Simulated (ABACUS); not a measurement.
System: Pt, space group Fm-3m (No. 225).

The given structure:
```xyz
1
Lattice="0.0000 1.9609 1.9609 1.9609 0.0000 1.9609 1.9609 1.9609 0.0000" Properties=species:S:1:pos:R:3 pbc="T T T"
Pt    0.0000    0.0000    0.0000
```

Method: DFT in plane waves or numerical atomic orbitals with pseudopotentials, no spin polarisation; energies at scaled volumes of the given cell, shape and fractions fixed, counted from the fit's minimum, third-order Birch-Murnaghan fit (ABACUS 3.10.1). Level: SOGGA.

```csv
setting,value
k mesh,10×10×10
occupations,Fermi–Dirac
smearing width,0.05 eV
potentials,PseudoDojo NC SR 0.4.1 PBEsol standard
wave cutoff,1143 eV
density cutoff,4572 eV
program settings,basis pw
```

What does the calculation give for the energy and pressure against volume? The volume takes the values 14.18, 14.78, 15.38, 15.98 Å³/atom.

A third-order Birch–Murnaghan fit gives V0 = 14.84 Å³/atom, B0 = 302 GPa and B′ = 5.4. The energy is 31.08 meV/atom at volume 14.18 Å³/atom and 70.78 meV/atom at 15.98 Å³/atom; the lowest computed point is at volume 14.78 Å³/atom (0.26 meV/atom). The pressure falls from 15.61 GPa at volume 14.18 Å³/atom to −18.36 GPa at 15.98 Å³/atom, and changes sign near 14.85 Å³/atom.

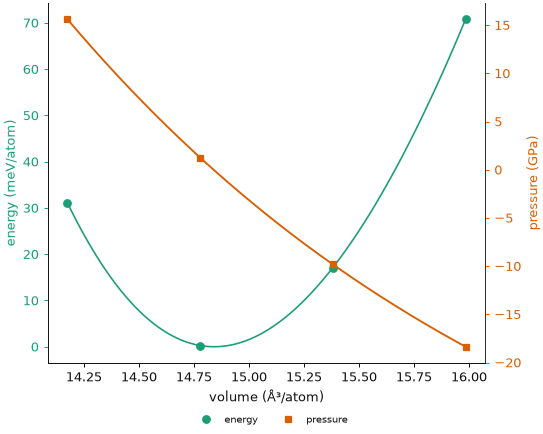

Caveats: spin-orbit coupling left out, heavy elements.

Timing: 5 timed runs behind this (SOGGA equation of state) took 2 to 9.4 s of wall time each (median 2.1 s), on 4 MPI ranks of Intel Xeon Platinum 8488C (Sapphire Rapids). Launch command: `OMP_NUM_THREADS=1 mpirun -np 4 abacus > log`. The hosts were shared with other jobs, which can slow a run.
